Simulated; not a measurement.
## CeAl3Cu (I4mm): electron–phonon coupling and resistivity

The plan: relax CeAl3Cu (I4mm), check its phonons, and, if the lattice is stable, compute its Eliashberg function and ρ(T).

Calculated with an electronic-structure code; DFT PBEsol, scalar-relativistic, plane waves, PAW, the trivalent lanthanide norm-conserving with 4f in the core; PAW set nc+soft_1.

The experiments to compare with:

For CeCuAl3 (literature value), “Single crystal growth of CeTAl3 (T = Cu, Ag, Au, Pd and Pt)” (2016, arxiv:1604.03146) quotes earlier work: Sommerfeld coefficient γ (electronic specific heat coefficient) 140 mJ/(mol K²).

This is a report of a sequence of runs, with most program output left out.

## (1) Set-up

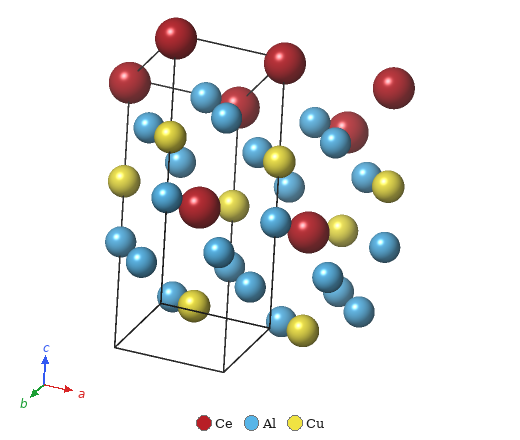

Start, viewed from a free direction; cerium red, aluminium blue, copper yellow. 2×1×1 cells are drawn. This picture shows the conventional cell, with its axes. Some periodic images of atoms are drawn too.

## (2) Relaxing cell and atoms

The structure is brought to rest under this functional.

Input file input.yaml:

```yaml
crystal:
  lattice:
    - [-2.1133248, 2.1133248, 5.31179503]
    - [2.1133248, -2.1133248, 5.31179503]
    - [2.1133248, 2.1133248, -5.31179503]
  atoms:
    - { symbol: Ce, position: [0.98403421, 0.98403421, 0.0] }
    - { symbol: Al, position: [0.39268783, 0.39268783, 0.0] }
    - { symbol: Al, position: [0.23473363, 0.73473363, 0.5] }
    - { symbol: Al, position: [0.73473363, 0.23473363, 0.5] }
    - { symbol: Cu, position: [0.61810068, 0.61810068, 0.0] }
kpoints:
  mp_grid: { grid: [8, 8, 8] }
hamiltonian:
  xc: pbesol
  pseudopotentials:
    kind: paw
    paw:
      Ce: "pseudopotentials/pbe/nc/lanthanide_3plus/Ce.nc.paw"
      folder: soft_1
    xc_functional: pbe
scf:
  occupations: { method: gaussian, width: 0.1 }
output:
  forces: true
  stress: true
  eigenvalues: true
relax:
  adjacent_minimum: "off"
  f_tol: 0.005
  max_steps: 80
  cell: { stress_tol: 0.05 }
```

The run is started by

```
$ dft run input.yaml --threads 8 --pin off --max-ram 20480MiB --backend cpu --events-out ev --progress --plain --runs-dir out
```

It took 23 s on 8 threads of Arm Neoverse V1, shared host; peak memory 0.7 GiB; 2.9 min of CPU time.

The files freeze the 4f shell of Ce into the core, so its moment is left out.

Relaxation path:

```
step  energy less that of the first step (eV)  largest force component (eV/Å)  pressure (GPa)  volume (Å³)
   1                                   0.0000                          0.1644            0.08        94.89
   2                                  -0.0022                          0.0968           -0.15        95.15
   3                                  -0.0033                          0.0088           -0.02        95.00
   4                                  -0.0033                          0.0255            0.01        94.96
   5                                  -0.0033                          0.0024            0.00        94.98
  6*                                  -0.0033                          0.0024            0.00        94.98
```

Relaxation steps marked * repeat the geometry before them on a plane-wave basis chosen anew for their cell, so energy and pressure can jump there. Relaxation step 4 was tried and not accepted.

Forces are held to the 8 operations that the run works with; a distortion that breaks them can't arise in this run.

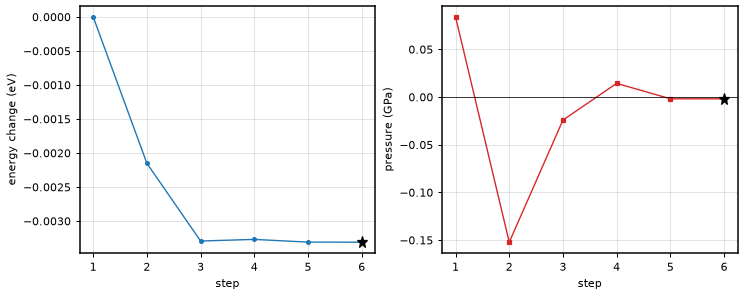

Energy and pressure along the relaxation. Stars mark steps on a basis chosen anew.

```
conventional cell, symmetrised  before   after  change
                         a (Å)   4.227   4.232  +0.1 %
                         b (Å)   4.227   4.232  +0.1 %
                         c (Å)  10.624  10.608  -0.1 %
              volume (Å³/atom)   18.98   19.00  +0.1 %
```

The atoms that moved most (Å, as changes of fractional coordinates times the final cell):

```
atom     dx     dy      dz  length
 Ce1  0.000  0.000   0.025   0.025
 Al3  0.000  0.000  -0.010   0.010
 Al4  0.000  0.000  -0.010   0.010
```

Numbers from this step:

```yaml
pressure: -0.001879 GPa
volume_per_atom: 19.00 Å³/atom
metallic_on_mesh: yes
gap_on_the_k_mesh: 0 eV
```

The largest force is now 0.0024 eV/Å and the largest stress component 0.0055 GPa.

## (3) Tight relaxation

Residual forces and stress shift phonon frequencies, so the cell is relaxed again, with tight thresholds and the mesh and smearing of this input.

input.yaml, the sections that differ from step 2:

```yaml
crystal:
  lattice:
    - [-2.1158385368, 2.1158385368, 5.30394614]
    - [2.1158385368, -2.1158385368, 5.30394614]
    - [2.1158385368, 2.1158385368, -5.30394614]
  atoms:
    - { symbol: Ce, position: [0.9863687649, 0.9863687649, 0.0] }
    - { symbol: Al, position: [0.3925787191, 0.3925787191, 0.0] }
    - { symbol: Al, position: [0.2337598045, 0.7337598045, 0.5] }
    - { symbol: Al, position: [0.7337598045, 0.2337598045, 0.5] }
    - { symbol: Cu, position: [0.617822887, 0.617822887, 0.0] }
kpoints:
  mp_grid: { grid: [10, 10, 10] }
scf:
  occupations: { method: methfessel_paxton, width: 0.2 }
relax:
  adjacent_minimum: "off"
  f_tol: 0.001
  max_steps: 60
  cell: { stress_tol: 0.01 }
# hamiltonian, output: as in step 2
```

The job ended after 38 s (8 threads; peak memory 0.83 GiB).

Step by step:

```
step  energy less that of the first step (eV)  largest force component (eV/Å)  pressure (GPa)  volume (Å³)
   1                                   0.0000                          0.0378           -0.01        94.98
   2                                  -0.0004                          0.0212           -0.04        95.02
   3                                  -0.0006                          0.0085           -0.04        95.02
   4                                  -0.0006                          0.0010            0.02        94.96
   5                                  -0.0006                          0.0003            0.00        94.99
   6                                  -0.0006                          0.0003            0.00        94.99
```

The log counts 1 steps on a newly chosen plane-wave basis, not all of them marked here; energy and pressure can jump at such steps.

```
conventional cell, symmetrised  before   after  change
                         a (Å)   4.232   4.240  +0.2 %
                         b (Å)   4.232   4.240  +0.2 %
                         c (Å)  10.608  10.568  -0.4 %
              volume (Å³/atom)   19.00   19.00  +0.0 %
```

The atoms that moved most (Å, as changes of fractional coordinates times the final cell):

```
atom     dx     dy      dz  length
 Ce1  0.000  0.000  -0.012   0.012
 Cu5  0.000  0.000   0.010   0.010
```

The relaxed structure:

```xyz
5
Lattice="-2.1199 2.1199 5.2840 2.1199 -2.1199 5.2840 2.1199 2.1199 -5.2840" Properties=species:S:1:pos:R:3 pbc="T T T"
Ce    0.0000    0.0000   10.4124
Al    0.0000    0.0000    4.1518
Al    2.1199    0.0000    2.4699
Al    0.0000    2.1199    2.4699
Cu    0.0000    0.0000    6.5388
```

Numbers from this step:

```
pressure : -0.003328 GPa
```

The largest force is now 3.5e-4 eV/Å and the largest stress component 0.0035 GPa, small enough for phonons.

## (4) Resistivity: q 2×2×2, k 6×6×6, scattering 8×8×8

The cheapest meshes give a first estimate and the cost of a run.

Input file input.yaml:

```yaml
crystal:
  lattice:
    - [-2.1199055753, 2.1199055753, 5.2840290213]
    - [2.1199055753, -2.1199055753, 5.2840290213]
    - [2.1199055753, 2.1199055753, -5.2840290213]
  atoms:
    - { symbol: Ce, position: [0.985268118, 0.985268118, 0.0] }
    - { symbol: Al, position: [0.39285853, 0.39285853, 0.0] }
    - { symbol: Al, position: [0.2337176409, 0.7337176409, 0.5] }
    - { symbol: Al, position: [0.7337176409, 0.2337176409, 0.5] }
    - { symbol: Cu, position: [0.6187280501, 0.6187280501, 0.0] }
kpoints:
  mp_grid: { grid: [6, 6, 6] }
hamiltonian:
  xc: pbesol
  pseudopotentials:
    kind: paw
    paw:
      Ce: "pseudopotentials/pbe/nc/lanthanide_3plus/Ce.nc.paw"
      folder: soft_1
    xc_functional: pbe
scf:
  occupations: { method: methfessel_paxton, width: 0.2 }
output:
  eigenvalues: true
phonons:
  method: dfpt
  qmesh: [2, 2, 2]
  temperatures: { t_max: 1000, t_step: 50 }
  qpath:
    path:
      - [[0.0, 0.0, 0.0], [0.0, 0.0, 0.5], [0.25, 0.25, 0.25], [0.0, 0.5, 0.0], [0.0, 0.0, 0.0], [0.5, 0.5, -0.5], [0.29023858, 0.70976142, -0.29023858]]
      - [[-0.29023858, 0.29023858, 0.29023858], [0.0, 0.0, 0.0]]
      - [[0.0, 0.0, 0.5], [-0.08047716, 0.08047716, 0.5]]
      - [[0.5, 0.5, -0.08047716], [0.5, 0.5, -0.5]]
    npoints: 10
  electrical_resistivity:
    mesh: [8, 8, 8]
    temperatures: [20.0, 50.0, 80.0, 100.0, 150.0, 200.0, 273.0, 300.0, 400.0, 500.0, 600.0, 800.0]
  superconductivity: { mesh: [8, 8, 8], eliashberg_equations: false }
  electron_occupations: "off"
```

The job ended after 5.6 min (8 threads; peak memory 1.7 GiB).

Numbers from this step:

* zero point energy: 0.1911 eV/cell
* share of imaginary modes in the plain interpolation between solved wavevectors: 0
* highest frequency, solved or plainly interpolated: 350.0 cm⁻¹
* Debye temperature (second moment): 415 K
* resistivity at 300 K: 12.63 μΩ cm, mean of the axes
* coupling constant λ: 0.1902
* density of states at the Fermi level: 0.6087 states/eV a spin and cell
* log mean phonon energy ħω_log: 18.87 meV
* transport coupling constant λ_tr: 0.1917, 0.1917, 0.2042 (xx, yy, zz)
* Drude plasma energy: 4.308, 4.308, 3.988 eV (xx, yy, zz)
* resistivity times mean free path: 20.99, 20.99, 21.96 × 10⁻¹⁶ Ω m² (xx, yy, zz)
* second-moment phonon energy ħω₂: 23.98 meV

Resistivity, by row:

```
T (K)  ρ_xx (μΩ cm)     ρ_yy     ρ_zz  ρ by Ziman's lowest order, mean  ρ by relaxation times, mean  within 2 % of the coarser mesh
   20       0.01075  0.01075  0.01931                          0.02944                      0.01641                              no
   50        0.4569   0.4569    0.717                           0.6959                       0.5403                              no
   80         1.487    1.487    2.145                            1.905                        1.661                              no
  100         2.337    2.337    3.241                            2.842                         2.57                              no
  150         4.668    4.668    6.128                            5.327                        5.045                              no
  200          7.03     7.03    9.011                            7.829                        7.547                              no
  273          10.4     10.4    13.14                            11.44                        11.12                              no
  300         11.62    11.62    14.65                            12.78                        12.42                              no
  400         16.13    16.13    20.25                            17.73                        17.23                              no
  500         20.62    20.62     25.9                            22.74                        22.03                              no
  600         25.09    25.09    31.58                            27.81                        26.84                              no
  800         33.98    33.98    43.02                            38.05                        36.44                              no
```

By its own test the run is not converged in the mesh. λ = 0.190 and 12.6 μΩ cm at 300 K. The run's own test puts 76 % between its two finest meshes on the component of the resistivity at 300 K that moves most, so it is not converged. By the run's own test λ moves by 19 % between its two finest scattering meshes.

## (5) Resistivity: q 2×2×2, k 8×8×8, scattering 12×12×12

The next rung changes the k mesh of the density and its response; the scattering mesh, which samples the Fermi surface; the phonon self-energy between the q points, now taken in.

Changes to input.yaml since step 4:

```diff
@@ -12,3 +12,3 @@
 kpoints:
-  mp_grid: { grid: [6, 6, 6] }
+  mp_grid: { grid: [8, 8, 8] }
 hamiltonian:
@@ -37,5 +37,4 @@
   electrical_resistivity:
-    mesh: [8, 8, 8]
+    mesh: [12, 12, 12]
     temperatures: [20.0, 50.0, 80.0, 100.0, 150.0, 200.0, 273.0, 300.0, 400.0, 500.0, 600.0, 800.0]
-  superconductivity: { mesh: [8, 8, 8], eliashberg_equations: false }
-  electron_occupations: "off"
+  superconductivity: { mesh: [12, 12, 12] }
```

Elapsed: 16 min, on 8 threads; peak memory 4.6 GiB; 2.1 h of CPU time.

Numbers from this step:

```
zero point energy                                 : 0.1905 eV/cell
highest frequency, solved or plainly interpolated : 347.3 cm⁻¹
Debye temperature (second moment)                 : 414 K
resistivity at 300 K                              : 12.86 μΩ cm, mean of the axes
coupling constant λ                               : 0.2018
density of states at the Fermi level              : 0.6269 states/eV a spin and cell
log mean phonon energy ħω_log                     : 18.34 meV
transport coupling constant λ_tr                  : 0.205, 0.205, 0.2184 (xx, yy, zz)
Drude plasma energy                               : 4.594, 4.594, 3.821 eV (xx, yy, zz)
resistivity times mean free path                  : 18.91, 18.91, 23.72 × 10⁻¹⁶ Ω m² (xx, yy, zz)
second-moment phonon energy ħω₂                   : 23.56 meV
```

By its own test the run is not converged in the mesh. λ = 0.202 and 12.9 μΩ cm at 300 K, against 0.190 and 12.6 in the run with q 2×2×2, k 6×6×6, scattering 8×8×8 (+6.1 % and +1.8 %). The run's own test puts 18 % between its two finest meshes on the component of the resistivity at 300 K that moves most, more than that change. By the run's own test λ moves by 14 % between its two finest scattering meshes.

## (6) Resistivity: scattering mesh 20×20×20

The next rung changes the scattering mesh, which samples the Fermi surface.

Changes to input.yaml since step 5:

```diff
@@ -37,4 +37,4 @@
   electrical_resistivity:
-    mesh: [12, 12, 12]
+    mesh: [20, 20, 20]
     temperatures: [20.0, 50.0, 80.0, 100.0, 150.0, 200.0, 273.0, 300.0, 400.0, 500.0, 600.0, 800.0]
-  superconductivity: { mesh: [12, 12, 12] }
+  superconductivity: { mesh: [20, 20, 20] }
```

Wall time 19 min (8 threads); peak memory 4.6 GiB.

This step gave:

```yaml
resistivity_at_300_k: 12.72 μΩ cm, mean of the axes
coupling_constant_lambda: 0.2013
density_of_states_at_the_fermi_level: 0.626 states/eV a spin and cell
log_mean_phonon_energy_omega_log: 18.3 meV
transport_coupling_constant_lambda_tr: 0.2051, 0.2051, 0.2164 (xx, yy, zz)
drude_plasma_energy: 4.649, 4.649, 3.825 eV (xx, yy, zz)
resistivity_times_mean_free_path: 18.57, 18.57, 23.97 × 10⁻¹⁶ Ω m² (xx, yy, zz)
second_moment_phonon_energy_omega: 23.59 meV
```

By its own test the run is not converged in the mesh. λ = 0.201 and 12.7 μΩ cm at 300 K, against 0.202 and 12.9 in the run with q 2×2×2, k 8×8×8, scattering 12×12×12 (-0.2 % and -1.1 %). The run's own test puts 9 % between its two finest meshes on the component of the resistivity at 300 K that moves most, more than that change.

## (7) Cost and result by level

Times are for 8 threads of Arm Neoverse V1, shared host. The series side by side:

```
no.                                    run  resistivity at 300 K (μΩ cm, mean of the axes)  coupling constant λ  log mean phonon energy ħω_log (meV)     time  memory (GiB)
  1     q 2×2×2, k 6×6×6, scattering 8×8×8                                           12.63               0.1902                                18.87  5.6 min           1.7
  2  q 2×2×2, k 8×8×8, scattering 12×12×12                                           12.86               0.2018                                18.34   16 min           4.6
  3  q 2×2×2, k 8×8×8, scattering 20×20×20                                           12.72               0.2013                                 18.3   19 min           4.6
```

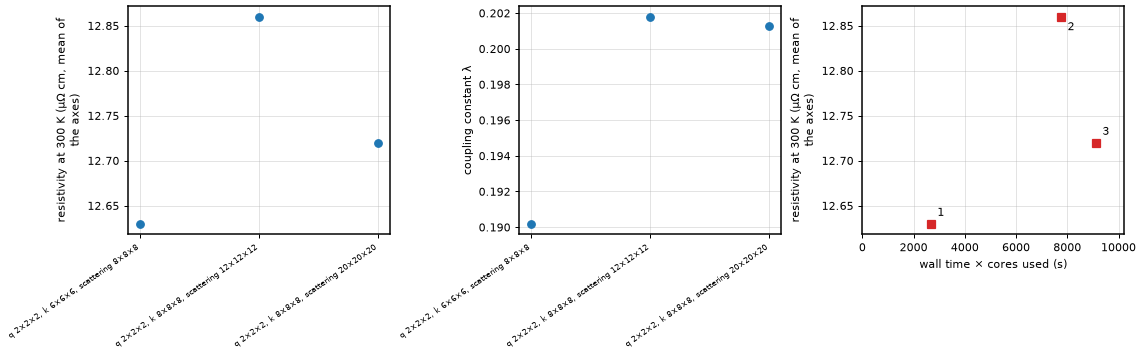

The series as plots; the last panel sets the first result against cost, with the runs numbered as in the table.

(Part 1 of 2 ends here.)

[Logs are printed without paths, hosts, clocks, repeated set-up lines and the standing remarks that a program may print on its own settings, such as how far it seeks lower states.]

[Hosts, paths, dates, database ids (printed as entryN), source tags and the programs' standing remarks are cut or masked in the printed files.]
